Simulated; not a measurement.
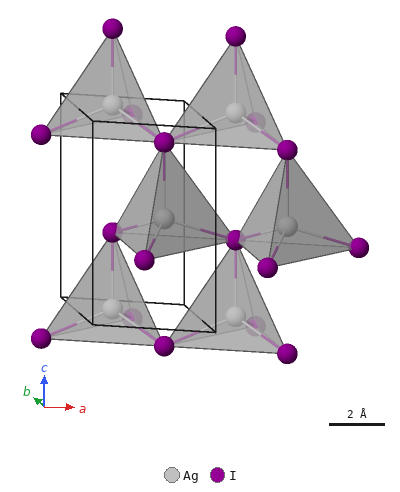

*The structure as given in the input (polyhedral view of the cell of the calculation, repeated 2 × 1 × 1, seen slightly off an axis; polyhedra are completed across the faces of the cell). An atom can appear more than once, as a periodic image.*

# Single-point calculation of AgI

- system: AgI (P6₃mc, 4 atoms in the cell)
- method: DFT, PBE, plane waves, PAW, no spin polarisation

The structure derives from an entry of the Crystallography Open Database.

## Output
```
Warning: crystal.symmetry: narrowed to the stabiliser of the k-point mesh — unitary ops 12 → 4; excluded 8 operations that carry a point of the 8×8×6 mesh (shift [0.5, 0.5, 0.5]) off the mesh (the run samples exactly the mesh kpoints.mp_grid names, as under crystal.symmetry.detect: false, and its converged state has the mesh's symmetry, not the crystal's; ε∞, the Born charges and the force constants of a linear response (`dielectric:` by the response, `phonons.method: dfpt`) are averaged over those of the crystal's operations that the state keeps within a tolerance, where `mesh_tensors`, `unaveraged_element` or `gamma_mean_max_change_ev_ang2` stands beside them; a row that `dielectric.field_direction` solves alone is averaged likewise, with nothing beside; a Γ-centred mesh of equal divisions is mapped onto itself by every operation and keeps the whole group, as does a half-shifted one under kpoints.further_shifts: images)
Engine: dft, aarch64-unknown-linux-gnu
Pseudopotentials: kind: paw
Pseudopotential: Ag, paw, valence charge 19, recommended cutoff 420 eV (normal), Ag.paw
Pseudopotential: I, paw, valence charge 17, recommended cutoff 420 eV (normal), I.paw
Functional definition: PBE
  parameter kappa = 0.804
  parameter beta = 0.06672455060314922
  exchange = pbe_x(kappa = kappa, mu = beta*pi^2/3)
  correlation = pbe_c(beta = beta)
Crystal: 4 atoms, lattice volume = 145.666 Å³
Basis set: ecut = 420 eV, 2839 PW (Γ), exchange–correlation on 64×64×108 points (8 copies of the dense FFT grid, shifted against one another)
Bands: 44, of which v1, the nominal top of the filled ones, is band 36 counted from 1 (35 counted from 0)
Symmetry: 4 space group operations
k-points: 60 of 384 (time reversal used)
Non-local potential: Ag, projectors of the file, l = 0: 3, l = 1: 2, l = 2: 2, l = 3: 1
Non-local potential: I, projectors of the file, l = 0: 2, l = 1: 2, l = 2: 2, l = 3: 2
PAW form: soft (Blöchl's): semilocal exchange-correlation on the pseudo side does not see the compensation charge
PAW one-centre angular grid: Ag, 590 points (default); XC on 64 Gauss nodes
PAW one-centre angular grid: I, 590 points (default); XC on 64 Gauss nodes
Initial density: superposition of atomic densities (neutral atoms: chi_scale 0, normalization atom), corrected by the library's trained network
Initial wavefunctions: pseudopotential atomic-orbital guess
Functional: x = pbe(κ = 0.804, μ = 0.2195149727645171), c = pbe(β = 0.06672455060314922)
SCF iter   1: F=—  HF=-30208.010634 eV  |F-HF|=—  |Δ(HF+E_count)|=         —  Δρ=9.26e-4  dr2=2.22e-3  ethr=1.77e-3  ⟨swp⟩=8.5  Hψ=11814  notcnv=0  defer=39
preconditioner: auto → Resta (q_TF=auto, 2.426 Å⁻¹)  ε∞=4.9  [insulator: Δε(μ)=1.652 eV  Ē_g=9.389 eV  σ=0.050 eV  W_gap=1.00  n_scr=34 (ndim 8)  ℏωp=18.5 eV  f_vac=0.238  D(μ)=0.00/eV (n_scr^D=0)  ε∞_Penn≈4.9]
SCF iter   2: F=—  HF=-30208.011436 eV  |F-HF|=—  |Δ(HF+E_count)|=   8.02e-4  Δρ=6.38e-4  dr2=9.93e-4  ethr=3.09e-6  ⟨swp⟩=2.9  Hψ=4371  notcnv=0  defer=77
SCF iter   3: F=—  HF=-30208.011502 eV  |F-HF|=—  |Δ(HF+E_count)|=   6.67e-5  Δρ=4.85e-4  dr2=2.69e-4  ethr=1.38e-6  ⟨swp⟩=2.0  Hψ=4492  notcnv=0  defer=77
SCF iter   4: F=—  HF=-30208.011464 eV  |F-HF|=—  |Δ(HF+E_count)|=   3.87e-5  Δρ=1.42e-4  dr2=2.74e-5  ethr=3.74e-7  ⟨swp⟩=2.0  Hψ=4171  notcnv=0  defer=77
SCF iter   5: F=—  HF=-30208.011497 eV  |F-HF|=—  |Δ(HF+E_count)|=   3.36e-5  Δρ=5.23e-5  dr2=5.48e-6  ethr=3.81e-8  ⟨swp⟩=2.0  Hψ=3406  notcnv=0  defer=77
SCF iter   6: F=—  HF=-30208.011506 eV  |F-HF|=—  |Δ(HF+E_count)|=   8.90e-6  Δρ=1.21e-5  dr2=3.15e-7  ethr=7.61e-9  ⟨swp⟩=2.0  Hψ=3532  notcnv=0  defer=77
SCF iter   7: F=—  HF=-30208.011507 eV  |F-HF|=—  |Δ(HF+E_count)|=   6.10e-7  Δρ=8.49e-6  dr2=1.25e-7  ethr=1.39e-10  ⟨swp⟩=15.9  Hψ=20421  notcnv=0
SCF iter   8: F=-30208.011507 eV  HF=-30208.011507 eV  |F-HF|=7.56e-9  |Δ(HF+E_count)|=   9.44e-8  Δρ=1.86e-6  dr2=5.38e-9  ethr=1.39e-10  ⟨swp⟩=10.4  Hψ=16897  notcnv=0
SCF 1 converged in 8 iterations: F = -30208.011507 eV  dr2 = 5.38e-9
  greatest PAW one-centre occupation: 1.000 electrons in one spin orbital (limit 2), on the Ag atom at site 1 (counted from 0), in its partial waves of l = 0
SCF converged after 8 iterations
Free energy (F): -30208.011507 eV
Harris-Foulkes:  -30208.011507 eV  (|F-HF|=7.56e-9)
Internal energy: -30208.011507 eV  (E = F + TS)
E sigma→0 (E₀):  -30208.011507 eV
Fermi energy:    6.718202 eV
--- Per-component energies (eV) ---
  E_band       = -1606.008825
  E_kinetic    = 1432.454691
  E_local      = -11309.254491  (includes V_loc(G=0)·N_el)
  E_nonlocal   = -15.886206
  E_hartree    = 5336.834137
  E_xc         = -622.163333
  E_vxc        = -721.885685  (∫ρ·V_xc dr)
  E_paw        = -17442.307176  (= ΣΔE_a)
  E_vpaw       = -1665.111352  (= ΣTr[D̂ρ^β])
  E_aug_tail   = 0.000534  (compensation charges beyond the density's cutoff)
  E_ewald      = -7587.689663
  E_smearing   = -0.000000  (= −TS)
  E_closure    = -0.000000  (closes the sum)
  Σ components = -30208.011507   (vs F -30208.011507, Δ=0.00e0)
--- Forces (eV/Å), atoms counted from 1 ---
  atom   1  Ag     0.00005211    -0.00003008    -0.00025491
  atom   2  Ag    -0.00005211     0.00003008    -0.00025491
  atom   3  I      0.00004456    -0.00002572     0.00025483
  atom   4  I     -0.00004456     0.00002572     0.00025483
  max |Σ_I F_I| component: 1.56e-7 eV/Å
--- Stress (GPa, compression-positive) ---
       -0.002458       0.000318       0.000000
        0.000318      -0.002091       0.000000
        0.000000       0.000000      -0.002185
  P = ⅓ Tr σ = -0.0022 GPa (-0.022 kbar)
--- Band table (eV; the first three rows and the last of 60) ---
  k-point 0: bands = ["-84.3952", "-84.3952", "-47.9128", "-47.9128", "-47.9128", "-47.9128", "-47.9128", "-47.9127", "-38.6880", "-38.6878", "-38.6870", "-38.6870", "-38.6869", "-38.6869", "-38.6848", "-38.6848", "-38.6847", "-38.6847", "-6.5322", "-6.3062", "2.0545", "2.0941", "2.0970", "2.1786", "2.2196", "2.2317", "3.0596", "3.0687", "3.1470", "3.1525", "3.2945", "5.0177", "5.1758", "5.4807", "5.7799", "5.8391", "7.7975", "8.9319", "11.4577", "11.8957", "12.0382", "12.3680", "12.8296", "12.9737"]
  k-point 1: bands = ["-84.3952", "-84.3952", "-47.9128", "-47.9128", "-47.9128", "-47.9128", "-47.9128", "-47.9127", "-38.6879", "-38.6878", "-38.6870", "-38.6870", "-38.6869", "-38.6869", "-38.6848", "-38.6848", "-38.6847", "-38.6847", "-6.5028", "-6.3374", "2.0260", "2.0753", "2.1134", "2.1164", "2.2041", "2.2096", "3.0754", "3.0824", "3.1439", "3.1448", "3.6039", "5.1037", "5.1146", "5.2773", "5.6492", "5.7472", "8.2182", "8.9648", "11.3492", "11.8450", "11.8839", "12.0663", "12.6397", "12.7735"]
  k-point 2: bands = ["-84.3952", "-84.3952", "-47.9128", "-47.9128", "-47.9128", "-47.9128", "-47.9127", "-47.9127", "-38.6879", "-38.6879", "-38.6869", "-38.6869", "-38.6869", "-38.6869", "-38.6848", "-38.6848", "-38.6848", "-38.6848", "-6.4513", "-6.3907", "2.0002", "2.0110", "2.1387", "2.1389", "2.1733", "2.1754", "3.1007", "3.1042", "3.1266", "3.1268", "4.0832", "4.6174", "5.2603", "5.4125", "5.4624", "5.5919", "8.7045", "8.9490", "11.2029", "11.4167", "12.0285", "12.1478", "12.3875", "12.3888"]
  k-point 59: bands = ["-84.3952", "-84.3952", "-47.9129", "-47.9129", "-47.9128", "-47.9128", "-47.9127", "-47.9127", "-38.6879", "-38.6878", "-38.6871", "-38.6871", "-38.6869", "-38.6869", "-38.6848", "-38.6848", "-38.6847", "-38.6847", "-6.2919", "-6.2676", "1.9076", "1.9277", "2.3055", "2.3732", "2.3764", "2.3899", "3.1405", "3.1546", "3.1624", "3.2107", "3.3945", "3.5005", "4.6388", "4.7253", "4.9547", "4.9648", "9.1188", "9.4016", "10.8362", "10.9841", "12.9658", "13.0560", "13.3004", "13.7143"]
```

## File rho_z.tsv
```
# z_ang	rho[e/angstrom^3]
# format = dft-planar-average/11
# lattice	4.684939960	-0.000000000	0.000000000
# lattice	-2.342469980	4.057277021	0.000000000
# lattice	0.000000000	0.000000000	7.663354495
# sites	4
# site	47	0.000000000	2.704851347	0.000727023
# site	47	2.342469980	1.352425674	3.832404271
# site	53	0.000000000	2.704851347	2.873030912
# site	53	2.342469980	1.352425674	6.704708160
0.000000	1.102175e0
0.141914	1.003804e0
0.283828	8.051075e-1
0.425742	5.674770e-1
0.567656	3.533421e-1
0.709570	2.005611e-1
0.851484	1.140783e-1
0.993398	7.312931e-2
1.135312	5.482326e-2
1.277226	4.845135e-2
1.419140	5.035542e-2
1.561054	5.885455e-2
1.702968	7.453710e-2
1.844882	9.788281e-2
1.986796	1.300211e-1
2.128710	1.720778e-1
2.270624	2.492606e-1
2.412538	4.004462e-1
2.554451	6.086222e-1
2.696365	8.025115e-1
2.838279	9.161976e-1
2.980193	9.265295e-1
3.122107	8.670913e-1
3.264021	8.119265e-1
3.405935	8.348995e-1
3.547849	9.491473e-1
3.689763	1.072307e0
3.831677	1.102175e0
3.973591	1.003804e0
4.115505	8.051075e-1
4.257419	5.674770e-1
4.399333	3.533421e-1
4.541247	2.005611e-1
4.683161	1.140783e-1
4.825075	7.312931e-2
4.966989	5.482326e-2
5.108903	4.845135e-2
5.250817	5.035542e-2
5.392731	5.885455e-2
5.534645	7.453710e-2
5.676559	9.788281e-2
5.818473	1.300211e-1
5.960387	1.720778e-1
6.102301	2.492606e-1
6.244215	4.004462e-1
6.386129	6.086222e-1
6.528043	8.025115e-1
6.669957	9.161976e-1
6.811871	9.265295e-1
6.953785	8.670913e-1
7.095699	8.119265e-1
7.237613	8.348995e-1
7.379527	9.491473e-1
7.521441	1.072307e0
```

## File v_z.tsv
```
# z_ang	v_es[eV]	v_tot[eV]
# format = dft-planar-average/11
# xc	pbe
# density_cutoff_ev	1680
# datasets	Ag=:simpson_from_first_knot:soft	I=:simpson_from_first_knot:soft
# lattice	4.684939960	-0.000000000	0.000000000
# lattice	-2.342469980	4.057277021	0.000000000
# lattice	0.000000000	0.000000000	7.663354495
# sites	4
# site	47	0.000000000	2.704851347	0.000727023
# site	47	2.342469980	1.352425674	3.832404271
# site	53	0.000000000	2.704851347	2.873030912
# site	53	2.342469980	1.352425674	6.704708160
0.000000	2.406197e0	-8.092111e0
0.141914	3.399460e0	-6.590914e0
0.283828	4.402402e0	-4.937203e0
0.425742	5.461000e0	-3.113973e0
0.567656	6.591575e0	-1.154571e0
0.709570	7.729074e0	8.370546e-1
0.851484	8.775021e0	2.683480e0
0.993398	9.583271e0	4.177540e0
1.135312	1.005755e1	5.085527e0
1.277226	1.028623e1	5.396387e0
1.419140	1.033741e1	5.306708e0
1.561054	1.020183e1	4.977553e0
1.702968	9.839483e0	4.291640e0
1.844882	9.148177e0	3.061618e0
1.986796	8.158816e0	1.480284e0
2.128710	7.140841e0	-1.488346e-1
2.270624	6.367092e0	-1.563738e0
2.412538	5.939504e0	-2.610383e0
2.554451	5.779141e0	-3.322263e0
2.696365	5.683530e0	-3.883942e0
2.838279	5.349832e0	-4.636918e0
2.980193	4.545952e0	-5.833671e0
3.122107	3.406525e0	-7.323277e0
3.264021	2.268677e0	-8.702245e0
3.405935	1.461278e0	-9.612193e0
3.547849	1.213678e0	-9.811755e0
3.689763	1.582021e0	-9.257220e0
3.831677	2.406197e0	-8.092111e0
3.973591	3.399460e0	-6.590914e0
4.115505	4.402402e0	-4.937203e0
4.257419	5.461000e0	-3.113973e0
4.399333	6.591575e0	-1.154571e0
4.541247	7.729074e0	8.370546e-1
4.683161	8.775021e0	2.683480e0
4.825075	9.583271e0	4.177540e0
4.966989	1.005755e1	5.085527e0
5.108903	1.028623e1	5.396387e0
5.250817	1.033741e1	5.306708e0
5.392731	1.020183e1	4.977553e0
5.534645	9.839483e0	4.291640e0
5.676559	9.148177e0	3.061618e0
5.818473	8.158816e0	1.480284e0
5.960387	7.140841e0	-1.488346e-1
6.102301	6.367092e0	-1.563738e0
6.244215	5.939504e0	-2.610383e0
6.386129	5.779141e0	-3.322263e0
6.528043	5.683530e0	-3.883942e0
6.669957	5.349832e0	-4.636918e0
6.811871	4.545952e0	-5.833671e0
6.953785	3.406525e0	-7.323277e0
7.095699	2.268677e0	-8.702245e0
7.237613	1.461278e0	-9.612193e0
7.379527	1.213678e0	-9.811755e0
7.521441	1.582021e0	-9.257220e0
```

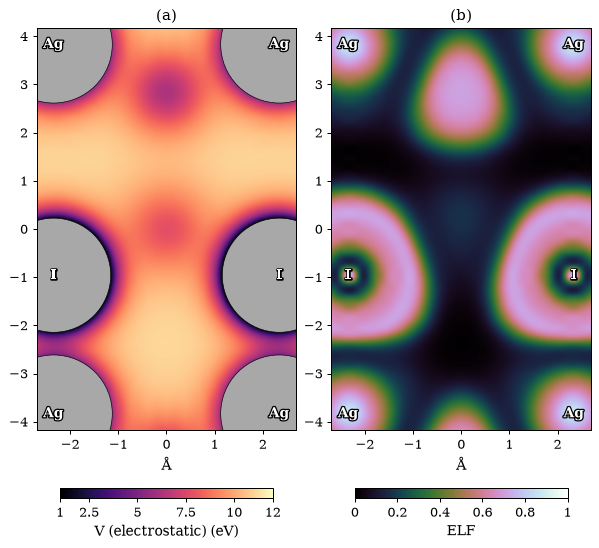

*(a) electrostatic potential energy of an electron; (b) ELF on the (010) plane of the conventional cell. Grey discs, where drawn, cover atomic cores.*

Atoms in the plane: Ag and I. Ag–I (2.87 Å): the ELF peaks at about 0.70 in the valence shell of I, 1.2 Å from its nucleus, and drops to about 0.15 between the two atoms. The strong features right at Ag lie inside the PAW spheres (semicore, d or f shells) and say nothing about bonding. Outside the cores the potential energy rises away from the atoms and is highest about 2.7 Å from the nearest atoms; outside the discs it spans about 10 eV, and its zero is arbitrary. In a PAW calculation such maps are meaningful between the atoms, not at the nuclei.

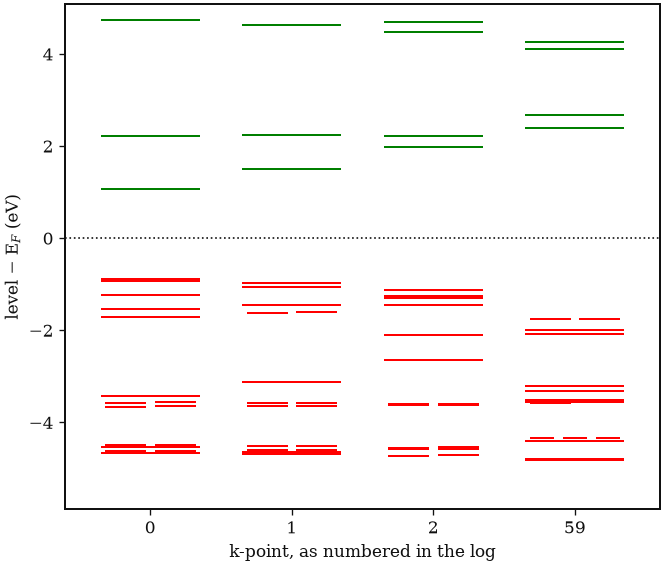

*Kohn–Sham levels near the Fermi level (dotted) at the few k-points that the log prints; levels within 0.02 eV of each other stand side by side.*

Among these points the highest filled and lowest empty levels are 1.96 eV apart; the gap on the full mesh, 1.66 eV, has an edge at a point that isn't printed.

The run was set up as follows.

## Input
```yaml
crystal:
  lattice:
    - [4.684939960343, -2.886743976965e-11, 0.0]
    - [-2.342469980147, 4.057277020877, 0.0]
    - [0.0, 0.0, 7.6633544946]
  atoms:
    - { symbol: Ag, position: [0.3333333333333, 0.6666666666667, 9.48701e-05] }
    - { symbol: Ag, position: [0.6666666666667, 0.3333333333333, 0.5000948701] }
    - { symbol: I, position: [0.3333333333333, 0.6666666666667, 0.3749051299] }
    - { symbol: I, position: [0.6666666666667, 0.3333333333333, 0.8749051299] }
basis:
  ecutwfc: 420
  ecutrho_ratio: 4
kpoints:
  mp_grid: { grid: [8, 8, 6], shift: [0.5, 0.5, 0.5] }
hamiltonian:
  xc: pbe
scf:
  occupations: { method: gaussian, width: 0.05 }
output:
  forces: true
  stress: true
  write_density: true
  write_potential: true
  elf: true
  volumetric_format: npy
```

Launch command:
```bash
dft run input.yaml --threads 2 --pin off --max-ram 2662MiB --backend cpu --events-out ev --progress --plain --runs-dir out
```

## Summary

| quantity | value |
| --- | --- |
| outcome | converged |
| space group (tolerance 0.01 Å) | P6₃mc (186) |
| electrons treated | 72 |
| free energy | −30208.0115 eV |
| Fermi energy | 6.718 eV |
| gap on the k-point mesh | 1.66 eV |
| pressure | 0.00 GPa |
| largest force (length of the vector) | under 0.001 eV/Å |
| hardware | 2 threads of Arm Neoverse V2, 24 GiB of memory available, shared host |
| wall time | 32 s (CPU time 64 s) |
| peak memory | 0.54 GiB |

Settings chosen away from the usual ones: kpoints.mp_grid.shift = [0.5, 0.5, 0.5]. Warnings of the run: the k-point mesh lowers the symmetry that the run can use.
